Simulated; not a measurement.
# MgRh: a listed cell, distorted in several ways

Aim: see how energy, forces, stress and gap of MgRh answer to moves of single atoms, further strains and shifts. Nothing is relaxed unless a step says so.

Method: DFT PBE, scalar-relativistic, plane waves, PAW.

1 further run of the same task is left out (set aside as unsound or not needed).

### Step 1. The starting structure

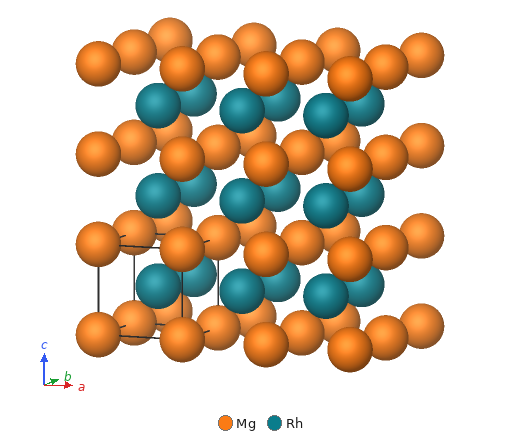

The starting structure, seen slightly off an axis (magnesium orange, rhodium blue). 3×2×3 cells are drawn. Atoms on the faces are drawn again on the opposite ones.

Coordinates:

```cif
data_structure
_symmetry_space_group_name_H-M 'P 1'
_symmetry_Int_Tables_number 1
_cell_length_a 3.0992
_cell_length_b 3.0992
_cell_length_c 3.0992
_cell_angle_alpha 90.000
_cell_angle_beta 90.000
_cell_angle_gamma 90.000
_cell_volume 29.77
loop_
_atom_site_label
_atom_site_type_symbol
_atom_site_fract_x
_atom_site_fract_y
_atom_site_fract_z
_atom_site_occupancy
Mg1 Mg 0.00000 0.00000 0.00000 1
Rh1 Rh 0.50000 0.50000 0.50000 1
```

The structure comes from the Crystallography Open Database.

### Step 2. One atom moved

What differs from the listed cell: atom 2 (Rh) moved by 0.09 Å.

input.yaml

```yaml
crystal:
  lattice:
    - [3.0992, 0.0, 0.0]
    - [0.0, 3.0992, 0.0]
    - [0.0, 0.0, 3.0992]
  atoms:
    - { symbol: Mg, position: [0.0, 0.0, 0.0] }
    - { symbol: Rh, position: [0.485470444, 0.5146586216, 0.4795721477] }
basis:
  ecutwfc: 420
kpoints:
  mp_grid: { grid: [12, 12, 12] }
hamiltonian:
  xc: pbe
scf:
  occupations: { method: gaussian, width: 0.1 }
output:
  forces: true
  stress: true
  eigenvalues: true
  write_density: true
  write_potential: true
  elf: true
  volumetric_format: npy
```

Run with:

```bash
> dft run input.yaml --threads 1 --pin off --max-ram 1331MiB --backend cpu --events-out ev --progress --plain --runs-dir out
```

What it wrote (excerpt; [...] marks lines left out):

```text
Warning: RAYON_NUM_THREADS=1 ignored (pool sized by the plan → 1); use --threads N
[...]
Pseudopotentials: kind: paw
Pseudopotential: Mg, paw, valence charge 10, recommended cutoff 420 eV (normal), Mg.paw
Pseudopotential: Rh, paw, valence charge 17, recommended cutoff 420 eV (normal), Rh.paw
Functional definition: PBE
[...]
Crystal: 2 atoms, lattice volume = 29.768 Å³
Basis set: ecut = 420 eV, 587 PW (Γ), exchange–correlation on 48×48×48 points (8 copies of the dense FFT grid, shifted against one another)
Bands: 18, of which v1, the nominal top of the filled ones, is band 14 counted from 1 (13 counted from 0)
Symmetry: 1 space group operations
Space group: P1 (ITA 1), of the structure as read, at distance tolerance 3.1e-5 Å
k-points: 868 of 1728 (time reversal used)
[...]
SCF iter   1: F=—  HF=-8327.542549 eV  |F-HF|=—  |Δ(HF+E_count)|=         —  Δρ=3.38e-3  dr2=4.25e-3  ethr=1.77e-3  ⟨swp⟩=5.0  Hψ=67856  notcnv=0
[...]
SCF iter   6: F=-8327.543286 eV  HF=-8327.543286 eV  |F-HF|=4.46e-8  |Δ(HF+E_count)|=   5.41e-7  Δρ=1.19e-5  dr2=5.37e-8  ethr=3.70e-10  ⟨swp⟩=7.5  Hψ=92528  notcnv=0
[...]
SCF converged after 6 iterations
Free energy (F): -8327.543286 eV
[...]
E sigma→0 (E₀):  -8327.541184 eV
Entropy (-TS):   -0.004203 eV (-2.101 meV/atom)
Fermi energy:    13.922860 eV
[...]
--- Forces (eV/Å), atoms counted from 1 ---
  atom   1  Mg    -0.26320867     0.26551910    -0.36797160
  atom   2  Rh     0.26325466    -0.26556558     0.36803527
[...]
--- Stress (GPa, compression-positive) ---
        3.010159      -0.189378       0.262098
       -0.189378       3.008319      -0.264393
        0.262098      -0.264393       2.910036
  P = ⅓ Tr σ = 2.9762 GPa (29.762 kbar)
--- Band table (eV; the first three rows and the last of 868) ---
  k-point 0: bands = ["-63.3378", "-60.0955", "-31.2333", "-31.2311", "-31.2302", "-26.8404", "-26.8393", "-26.8393", "6.9427", "11.0266", "11.0286", "13.7074", "13.7171", "13.7172", "22.2380", "22.2454", "22.2756", "25.3873"]
[...]
```

It took 85 s on 1 thread of an x86-64 CPU, shared host; peak memory 0.72 GiB.

Axes a, b and c in the maps are those of this run's conventional cell (a, b, c = 4.383, 4.383, 3.099 Å).

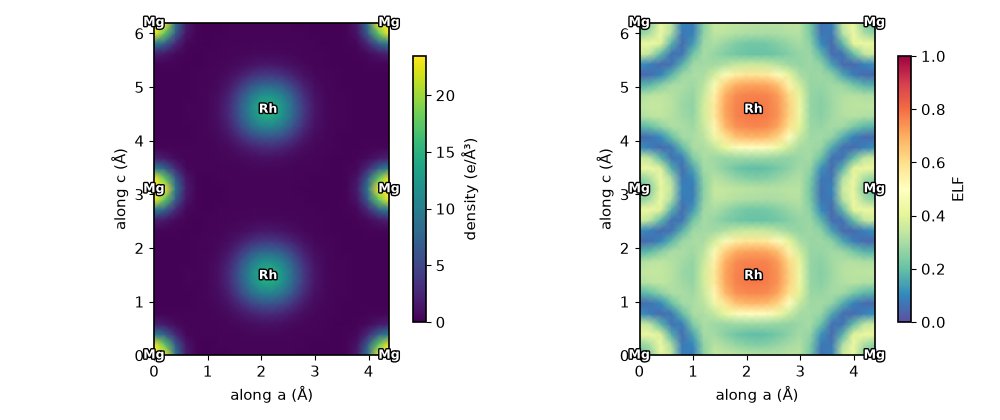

Density (left) and ELF (right) in a lattice plane of the grid's cell (edges 4.38 and 3.10 Å, at 0.000 of the third edge), which holds Mg and Rh. Only atoms in the plane are labelled; the density scale stops at 23.46 e/Å³. Both are smooth fields of the valence electrons: close to the nuclei they are not physical.

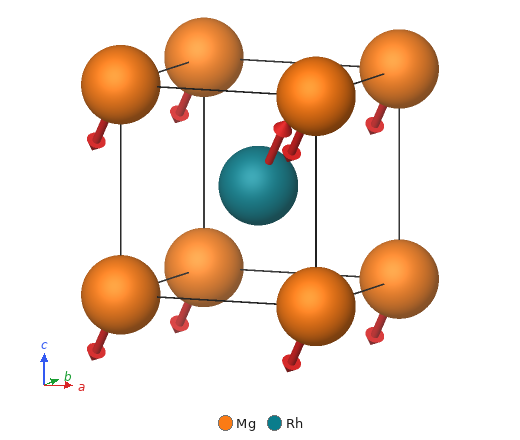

The distorted cell with the forces as red arrows; the longest stands for 0.52 eV/Å.

### Step 3. A change within the space group

The change: strain xx, yy, zz, yz, xz, xy = +0.1, +0.1, +0.1, +0.0, +0.0, +0.0 %.

input.yaml

```yaml
crystal:
  lattice:
    - [3.102020272, 0.0, 0.0]
    - [0.0, 3.102020272, 0.0]
    - [0.0, 0.0, 3.102020272]
  atoms:
    - { symbol: Mg, position: [0.0, 0.0, 0.0] }
    - { symbol: Rh, position: [0.5, 0.5, 0.5] }
basis:
  ecutwfc: 420
kpoints:
  mp_grid: { grid: [14, 14, 14] }
hamiltonian:
  xc: pbe
scf:
  occupations: { method: gaussian, width: 0.1 }
output:
  forces: true
  stress: true
  eigenvalues: true
  populations: true
  write_density: true
  write_potential: true
  elf: true
  volumetric_format: npy
```

Run with:

```bash
> dft run input.yaml --threads 1 --pin off --max-ram 1331MiB --backend cpu --events-out ev --progress --plain --runs-dir out
```

What it wrote (excerpt; [...] marks lines left out):

```text
Warning: RAYON_NUM_THREADS=1 ignored (pool sized by the plan → 1); use --threads N
[...]
[... 4 set-up lines as earlier in the session ...]
[...]
Crystal: 2 atoms, lattice volume = 29.849 Å³
Basis set: ecut = 420 eV, 587 PW (Γ), exchange–correlation on 48×48×48 points (8 copies of the dense FFT grid, shifted against one another)
Bands: 18, of which v1, the nominal top of the filled ones, is band 14 counted from 1 (13 counted from 0)
Symmetry: 48 space group operations
Space group: Pm-3m (ITA 221), of the structure as read, at distance tolerance 3.1e-5 Å
k-points: 120 of 2744
[...]
SCF iter   1: F=—  HF=-8327.563630 eV  |F-HF|=—  |Δ(HF+E_count)|=         —  Δρ=3.78e-3  dr2=6.86e-3  ethr=1.77e-3  ⟨swp⟩=4.9  Hψ=9387  notcnv=0
[...]
SCF converged after 6 iterations
Free energy (F): -8327.563847 eV
[...]
E sigma→0 (E₀):  -8327.560828 eV
Entropy (-TS):   -0.006039 eV (-3.019 meV/atom)
Fermi energy:    13.847042 eV
[...]
--- Forces (eV/Å), atoms counted from 1 ---
  atom   1  Mg    -0.00000000     0.00000000     0.00000000
  atom   2  Rh     0.00000000    -0.00000000    -0.00000000
[...]
--- Stress (GPa, compression-positive) ---
        2.336247       0.000000       0.000000
        0.000000       2.336247       0.000000
        0.000000       0.000000       2.336247
  P = ⅓ Tr σ = 2.3362 GPa (23.362 kbar)
--- Band table (eV; the first three rows and the last of 120) ---
  k-point 0: bands = ["-63.3667", "-60.1566", "-31.2607", "-31.2607", "-31.2607", "-26.9009", "-26.9009", "-26.9009", "6.9053", "11.0059", "11.0059", "13.6809", "13.6809", "13.6809", "22.1901", "22.1901", "22.1901", "25.3011"]
[...]
--- Löwdin populations: 2 sites ---
  site symbol       q [e]
     0     Mg      8.9245
     1     Rh     17.7865
  spilling = 0.010704 (of n_electrons = 27.000000)
```

Wall time 7.9 s (1 thread of an x86-64 CPU, shared host); peak memory 0.35 GiB.

By site:

| atom | Löwdin electrons |
| --- | --- |
| Mg1 | 8.92 |
| Rh2 | 17.79 |

The Löwdin counts miss 0.29 of the 27 electrons, which the atomic orbitals do not span, so they are no charges.

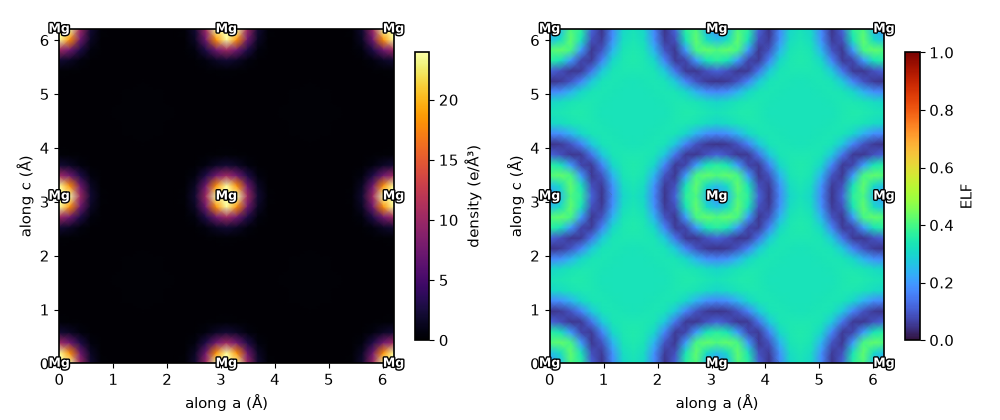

Density (left) and ELF (right) in a lattice plane of the grid's cell (edges 3.10 and 3.10 Å, at 0.000 of the third edge), which holds Mg. Only atoms in the plane are labelled; the density scale stops at 23.94 e/Å³. Both are smooth fields of the valence electrons: close to the nuclei they are not physical.

### Step 4. Changed: xc_grid 2, xc lda, lower_state_search off, ecutwfc left out

input.yaml

```yaml
crystal:
  lattice:
    - [3.102020272, 0.0, 0.0]
    - [0.0, 3.102020272, 0.0]
    - [0.0, 0.0, 3.102020272]
  atoms:
    - { symbol: Mg, position: [0.0, 0.0, 0.0] }
    - { symbol: Rh, position: [0.5, 0.5, 0.5] }
basis:
  xc_grid: 2
kpoints:
  mp_grid: { grid: [14, 14, 14] }
hamiltonian:
  xc: lda
scf:
  occupations: { method: gaussian, width: 0.1 }
  lower_state_search: "off"
output:
  forces: true
  eigenvalues: true
  stress: true
```

Run with:

```bash
> dft run input.yaml --threads 1 --pin off --max-ram 1331MiB --backend cpu --events-out ev --progress --plain --runs-dir out
```

What it wrote (excerpt; [...] marks lines left out):

```text
Warning: RAYON_NUM_THREADS=1 ignored (pool sized by the plan → 1); use --threads N
[...]
[... 3 set-up lines as earlier in the session ...]
Functional definition: SPW92
[...]
Crystal: 2 atoms, lattice volume = 29.849 Å³
Basis set: ecut = 420 eV, 587 PW (Γ), exchange–correlation on 48×48×48 points (8 copies of the dense FFT grid, shifted against one another)
Bands: 18, of which v1, the nominal top of the filled ones, is band 14 counted from 1 (13 counted from 0)
[... 2 set-up lines as earlier in the session ...]
k-points: 120 of 2744
[...]
SCF iter   1: F=—  HF=-8181.056961 eV  |F-HF|=—  |Δ(HF+E_count)|=         —  Δρ=8.67e-3  dr2=1.03e-2  ethr=1.77e-3  ⟨swp⟩=5.0  Hψ=9436  notcnv=0
[...]
SCF iter   6: F=-8181.051639 eV  HF=-8181.051639 eV  |F-HF|=1.39e-10  |Δ(HF+E_count)|=   3.67e-9  Δρ=9.76e-7  dr2=1.61e-10  ethr=2.50e-10  ⟨swp⟩=3.3  Hψ=7529  notcnv=0
[...]
SCF converged after 6 iterations
Free energy (F): -8181.051639 eV
[...]
E sigma→0 (E₀):  -8181.048353 eV
Entropy (-TS):   -0.006573 eV (-3.286 meV/atom)
Fermi energy:    13.516636 eV
[...]
--- Forces (eV/Å), atoms counted from 1 ---
  atom   1  Mg    -0.00000000     0.00000000     0.00000000
  atom   2  Rh    -0.00000000    -0.00000000    -0.00000000
[...]
--- Stress (GPa, compression-positive) ---
       -6.641284       0.000000       0.000000
       -0.000000      -6.641284       0.000000
        0.000000       0.000000      -6.641284
  P = ⅓ Tr σ = -6.6413 GPa (-66.413 kbar)
--- Band table (eV; the first three rows and the last of 120) ---
  k-point 0: bands = ["-63.5464", "-59.7419", "-31.4976", "-31.4976", "-31.4976", "-27.1626", "-27.1626", "-27.1626", "6.5560", "10.6600", "10.6600", "13.3742", "13.3742", "13.3742", "21.7720", "21.7720", "21.7720", "25.0316"]
[...]
```

It took 6.6 s on 1 thread of an x86-64 CPU, shared host; peak memory 0.36 GiB.

| run | ending | energy change | pressure (GPa) | gap (eV) | force (eV/Å) | cycles | time |
| --- | --- | --- | --- | --- | --- | --- | --- |
| step 3 | converged | - | 2.3 | 0.00 | 0.00 | 6 | 7.9 s |
| variant | converged | not comparable | -6.6 | 0.00 | 0.00 | 6 | 6.6 s |

A change of functional puts the total energy on another scale; the pressure goes from 2.3 to -6.6 GPa. The search for lower states changed too.

### Step 5. A distortion of lower symmetry

Against the listed cell: strain xx, yy, zz, yz, xz, xy = +2.2, -6.8, -6.8, +0.0, +0.0, +0.0 %; atoms moved by 0.03 Å root mean square, at most 0.03 Å.

input.yaml

```yaml
crystal:
  lattice:
    - [3.166266688, 0.0, 0.0]
    - [0.0, 2.887338688, 0.0]
    - [0.0, 0.0, 2.887338688]
  atoms:
    - { symbol: Mg, position: [-0.0096799174, 0.0, 0.0] }
    - { symbol: Rh, position: [0.5096799174, 0.5, 0.5] }
basis:
  ecutwfc: 420
kpoints:
  mp_grid: { grid: [12, 12, 12] }
hamiltonian:
  xc: pbe
scf:
  occupations: { method: gaussian, width: 0.1 }
output:
  forces: true
  stress: true
  eigenvalues: true
  populations: true
```

Run with:

```bash
> dft run input.yaml --threads 1 --pin off --max-ram 1331MiB --backend cpu --events-out ev --progress --plain --runs-dir out
```

What it wrote (excerpt; [...] marks lines left out):

```text
Warning: RAYON_NUM_THREADS=1 ignored (pool sized by the plan → 1); use --threads N
[...]
[... 4 set-up lines as earlier in the session ...]
[...]
Crystal: 2 atoms, lattice volume = 26.396 Å³
Basis set: ecut = 420 eV, 495 PW (Γ), exchange–correlation on 48×40×40 points (8 copies of the dense FFT grid, shifted against one another)
Bands: 18, of which v1, the nominal top of the filled ones, is band 14 counted from 1 (13 counted from 0)
Symmetry: 8 space group operations
Space group: P4mm (ITA 99), of the structure as read, at distance tolerance 3.0e-5 Å
k-points: 196 of 1728 (time reversal used)
[...]
SCF converged after 6 iterations
Free energy (F): -8327.253755 eV
[...]
E sigma→0 (E₀):  -8327.251258 eV
Entropy (-TS):   -0.004994 eV (-2.497 meV/atom)
Fermi energy:    16.277602 eV
[...]
--- Forces (eV/Å), atoms counted from 1 ---
  atom   1  Mg     0.56113726     0.00000000     0.00000000
  atom   2  Rh    -0.56125493     0.00000000     0.00000000
[...]
--- Stress (GPa, compression-positive) ---
       17.127461      -0.000000       0.000000
       -0.000000      26.711487       0.000000
        0.000000       0.000000      26.711487
  P = ⅓ Tr σ = 23.5168 GPa (235.168 kbar)
--- Band table (eV; the first three rows and the last of 196) ---
  k-point 0: bands = ["-61.1738", "-57.6563", "-29.1143", "-29.0274", "-29.0274", "-24.3919", "-24.3915", "-24.3915", "8.6291", "12.6997", "12.7089", "15.8705", "15.8705", "16.3090", "23.3243", "26.2916", "26.2916", "28.0669"]
[...]
--- Löwdin populations: 2 sites ---
  site symbol       q [e]
     0     Mg      8.9080
     1     Rh     17.8085
  spilling = 0.010500 (of n_electrons = 27.000000)
```

Wall time 16 s (1 thread of an x86-64 CPU, shared host); peak memory 0.39 GiB.

Site by site:

| atom | Löwdin electrons |
| --- | --- |
| Mg1 | 8.91 |
| Rh2 | 17.81 |

The Löwdin counts miss 0.28 of the 27 electrons, which the atomic orbitals do not span, so they are no charges.

### Step 6. The same system, input altered

input.yaml: that of step 5 with these lines changed.

```diff
@@ -14,8 +14,9 @@
   xc: pbe
+  hubbard: { sites: [{ species: Rh, l: d, u_eff: 20.0 }] }
 scf:
   occupations: { method: gaussian, width: 0.1 }
+  max_iter: 50
 output:
   forces: true
+  eigenvalues: true
   stress: true
-  eigenvalues: true
-  populations: true
```

Run with:

```bash
> dft run input.yaml --threads 1 --pin off --max-ram 1331MiB --backend cpu --events-out ev --progress --plain --runs-dir out
```

What it wrote (excerpt; [...] marks lines left out):

```text
Warning: RAYON_NUM_THREADS=1 ignored (pool sized by the plan → 1); use --threads N
Mg: projections on atomic orbitals take those of the free atom [He] 2s2 2p6 3s2, of charge +0.00 (hamiltonian.pseudopotentials.projection_atoms); the dataset's partial waves leave at most 2.0e-8 of an orbital's norm unspanned inside its sphere
Rh: projections on atomic orbitals take those of the free atom [Ar 3d10] 4s2 4p6 4d8 5s1, of charge +0.00 (hamiltonian.pseudopotentials.projection_atoms); the dataset's partial waves leave at most 8.9e-6 of an orbital's norm unspanned inside its sphere
[...]
[... 4 set-up lines as earlier in the session ...]
[...]
Crystal: 2 atoms, lattice volume = 26.396 Å³
[...]
SCF iter   8: F=-8321.075619 eV  HF=-8321.075619 eV  |F-HF|=1.21e-9  |Δ(HF+E_count)|=   1.52e-7  Δρ=3.72e-6  dr2=1.93e-9  ethr=3.70e-10  ⟨swp⟩=6.6  Hψ=15090  notcnv=0
[...]
SCF converged after 8 iterations
Free energy (F): -8321.075619 eV
[...]
E sigma→0 (E₀):  -8321.074948 eV
Entropy (-TS):   -0.001343 eV (-0.671 meV/atom)
Fermi energy:    14.319591 eV
[...]
--- Forces (eV/Å), atoms counted from 1 ---
  atom   1  Mg     0.31391503     0.00000000     0.00000000
  atom   2  Rh    -0.31391662    -0.00000000     0.00000000
[...]
--- Stress (GPa, compression-positive) ---
        4.177778       0.000000       0.000000
       -0.000000      22.294991       0.000000
        0.000000       0.000000      22.294991
  P = ⅓ Tr σ = 16.2559 GPa (162.559 kbar)
--- Band table (eV; the first three rows and the last of 196) ---
  k-point 0: bands = ["-59.4506", "-57.2127", "-26.2247", "-26.2151", "-26.2151", "-25.4051", "-25.2584", "-25.2584", "5.7777", "5.9644", "8.7230", "9.2688", "9.2688", "9.7695", "23.3729", "26.2734", "26.2734", "28.4813"]
[...]
Occupation matrices written to <dir>
```

Run time: 25 s. Hardware: 1 thread of an x86-64 CPU, shared host; peak memory 0.42 GiB.

### Step 7. A look at that input

This run ends as converged, with warnings (filled band counts differ across k points). Convergence says nothing about whether the input makes sense.

The suspect setting: hamiltonian.hubbard.sites is [{species: Rh, l: d, u_eff: 20.0}]. The Hubbard parameter is far from any physical value.

To undo it: delete hamiltonian.hubbard.sites.

| run | ending | energy change | pressure (GPa) | gap (eV) | force (eV/Å) | cycles | time |
| --- | --- | --- | --- | --- | --- | --- | --- |
| step 5 | converged | 0 | 23.5 | 0.00 | 0.56 | 6 | 16 s |
| altered | converged | +3.09 eV/atom (U changed: no physical gain or loss) | 16.3 | 0.00 | 0.31 | 8 | 25 s |

Changing the Hubbard U moves the energy by +3.09 eV/atom, and the pressure goes from 23.5 to 16.3 GPa and the largest force goes from 0.56 to 0.31 eV/Å. The U term adds an energy of its own, so the shift says nothing about which run is better. Cost: 8 SCF cycles against 6, 25 s against 16 s.

### Step 8. A single atom displaced

Against the listed cell: atom 2 (Rh) moved by 0.15 Å.

input.yaml

```yaml
crystal:
  lattice:
    - [3.0992, 0.0, 0.0]
    - [0.0, 3.0992, 0.0]
    - [0.0, 0.0, 3.0992]
  atoms:
    - { symbol: Mg, position: [0.0, 0.0, 0.0] }
    - { symbol: Rh, position: [0.4783718379, 0.5420172948, 0.5104543108] }
basis:
  ecutwfc: 420
kpoints:
  mp_grid: { grid: [12, 12, 12] }
hamiltonian:
  xc: pbe
scf:
  occupations: { method: gaussian, width: 0.1 }
output:
  forces: true
  stress: true
  eigenvalues: true
  populations: true
```

Run with:

```bash
> dft run input.yaml --threads 1 --pin off --max-ram 1331MiB --backend cpu --events-out ev --progress --plain --runs-dir out
```

What it wrote (excerpt; [...] marks lines left out):

```text
Warning: RAYON_NUM_THREADS=1 ignored (pool sized by the plan → 1); use --threads N
[...]
[... 4 set-up lines as earlier in the session ...]
[...]
Crystal: 2 atoms, lattice volume = 29.768 Å³
Basis set: ecut = 420 eV, 587 PW (Γ), exchange–correlation on 48×48×48 points (8 copies of the dense FFT grid, shifted against one another)
Bands: 18, of which v1, the nominal top of the filled ones, is band 14 counted from 1 (13 counted from 0)
[... 2 set-up lines as earlier in the session ...]
k-points: 868 of 1728 (time reversal used)
[...]
SCF converged after 6 iterations
Free energy (F): -8327.501335 eV
[...]
E sigma→0 (E₀):  -8327.499224 eV
Entropy (-TS):   -0.004221 eV (-2.110 meV/atom)
Fermi energy:    13.921548 eV
[...]
--- Forces (eV/Å), atoms counted from 1 ---
  atom   1  Mg    -0.40399373     0.75789753     0.19724061
  atom   2  Rh     0.40402787    -0.75795781    -0.19725772
[...]
--- Stress (GPa, compression-positive) ---
        3.734343      -0.796998      -0.209618
       -0.796998       3.102611       0.389993
       -0.209618       0.389993       3.917833
  P = ⅓ Tr σ = 3.5849 GPa (35.849 kbar)
--- Band table (eV; the first three rows and the last of 868) ---
  k-point 0: bands = ["-63.3376", "-60.0957", "-31.2365", "-31.2339", "-31.2278", "-26.8416", "-26.8393", "-26.8389", "6.9468", "11.0120", "11.0270", "13.6905", "13.7161", "13.7168", "22.2035", "22.2544", "22.2951", "25.4127"]
[...]
--- Löwdin populations: 2 sites ---
  site symbol       q [e]
     0     Mg      8.9212
     1     Rh     17.7880
  spilling = 0.010771 (of n_electrons = 27.000000)
```

It took 74 s on 1 thread of an x86-64 CPU, shared host; peak memory 0.72 GiB.

Site by site:

| atom | Löwdin electrons |
| --- | --- |
| Mg1 | 8.92 |
| Rh2 | 17.79 |

The Löwdin counts miss 0.29 of the 27 electrons, which the atomic orbitals do not span, so they are no charges.

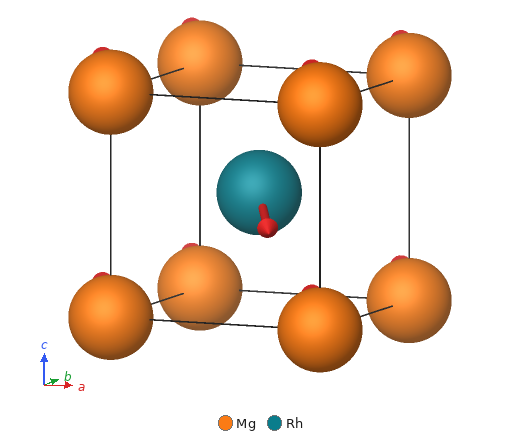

The distorted cell with the forces as red arrows; the longest stands for 0.88 eV/Å.

### Step 9. Summary of results

```
step                             case  energy (meV/atom)  pressure (GPa)  largest force (eV/Å)  gap on the mesh (eV)
   2                   one atom moved               +0.0             3.0                  0.52                  0.00
   3  a change within the space group              -9.8*             2.3                  0.00                  0.00
   5   a distortion of lower symmetry             +145.0            23.5                  0.56                  0.00
   8          a single atom displaced              +21.0             3.6                  0.88                  0.00
```

Energies are counted from step 2, with the smearing taken to zero; a star marks another k mesh, which can shift energies by itself, so starred rows don't rank against the others. A gap of 0.00 means none on the mesh at this level.

Among the distorted cells of the listed formula and level the largest force, 0.88 eV/Å, comes in step 8, shared by 2 atoms. The pressure is 23.5 GPa in the smallest cell and 2.3 GPa in the largest; between them shape and moved atoms count too. The distorted cells of the listed formula and level show no gap on the mesh.
